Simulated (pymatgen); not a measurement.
# NiO₂ seen with X-rays and with neutrons

NiO₂ in the tetragonal space group I4/m, with a = 9.544 Å and c = 2.843 Å (computed by DFT). Both patterns were computed from this one structure by kinematic theory, for Cu Kα radiation (1.5418 Å) and neutrons of 1.622 Å (nuclear scattering alone). The axis Q = 4π sin θ/λ doesn’t depend on the wavelength, so lines of the same planes stand at the same place.

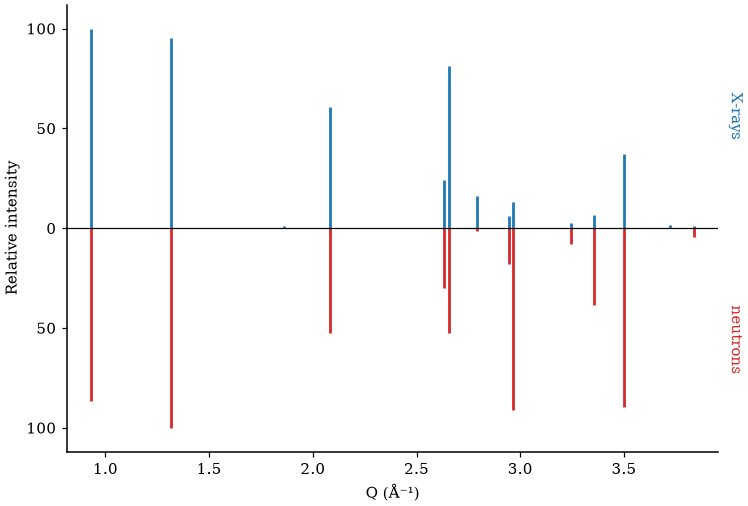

In the range that both cover, (110) (d = 6.749 Å) is the strongest line with X-rays and (200) (d = 4.772 Å) with neutrons. (301) goes from 13 % with X-rays to 91 % with neutrons. (211) goes from 81 % with X-rays to 53 % with neutrons. X-rays scatter from electrons, so Ni with 28 of them outweighs O with 8, and the atoms' scattering falls off towards high Q. Neutrons scatter from nuclei, without such a fall-off, and with scattering lengths that have nothing to do with the number of electrons: 10.3 fm for Ni and 5.8 fm for O. The X-ray pattern was computed with B factors of 0.5 to 0.7 Å², the neutron pattern with the atoms at rest. Both patterns are scaled to their strongest line in the range shown; lines under about 1 % are missing. Whether NiO₂ takes this structure at room conditions isn't tested here.

Measured cost of the runs behind these results (pymatgen, NiO2), all on 1 thread of Arm Neoverse V1, shared host:

| run | wall time |
| --- | --- |
| X-ray powder pattern | 1.4 s |
| neutron powder pattern | 1.4 s |
